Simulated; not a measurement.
# AgCl: reflectivity and absorption

Chlorargyrite (AgCl), space group Fm3̄m (No. 225), a = 5.470 Å. The run used LDA, for independent particles, on a mesh of 8 × 8 × 8 k-points, with Gaussian lines of 0.17 eV full width. The curves follow from the dielectric function.

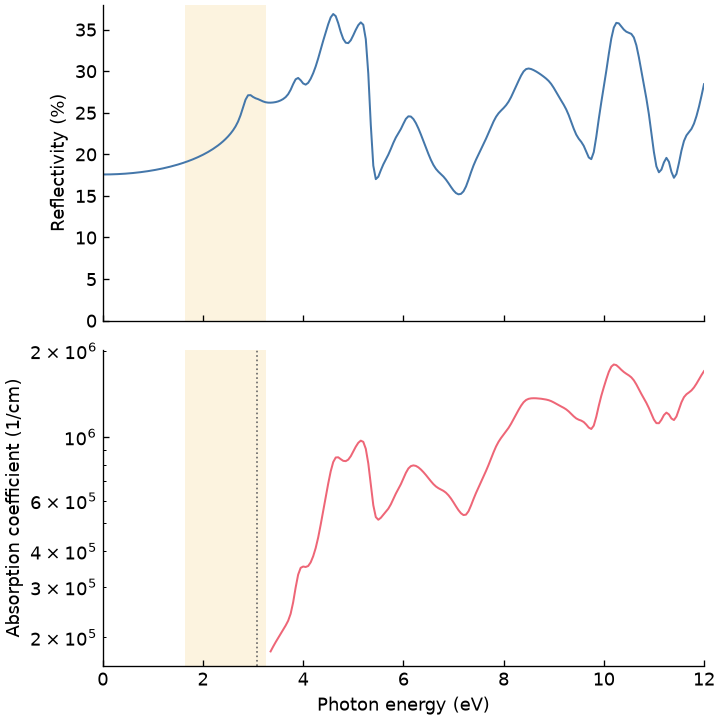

At normal incidence a surface in air reflects 19.9 % of light of 2.0 eV. The dotted line marks the smallest vertical gap on the mesh, 3.09 eV. The absorption curve is drawn from 3.3 eV on, since nearer the gap the width of the lines shapes it. At 4.5 eV the coefficient is 690000 per cm, so the intensity falls to 1/e within 14.5 nm. Visible light is shaded.

Small bumps, above all near the onset, can be left over from the k-mesh. Excitons are missing, so measured absorption is stronger near its onset. Local fields are left out too. The smallest gap of all, 0.70 eV on the mesh, is indirect; the weak absorption that sets in there needs phonons and is missing here. LDA as a rule gives too small gaps, so direct absorption probably starts at a higher energy in the real crystal.

Values given without a source come from calculations.

The run (SCF and optical response, LDA, AgCl, 2 atoms, k-mesh 7×7×7, cutoff 420 eV, dense mesh 8×8×8) took 4.3 s on 4 threads of Intel Xeon Platinum 8488C (Sapphire Rapids), shared host.
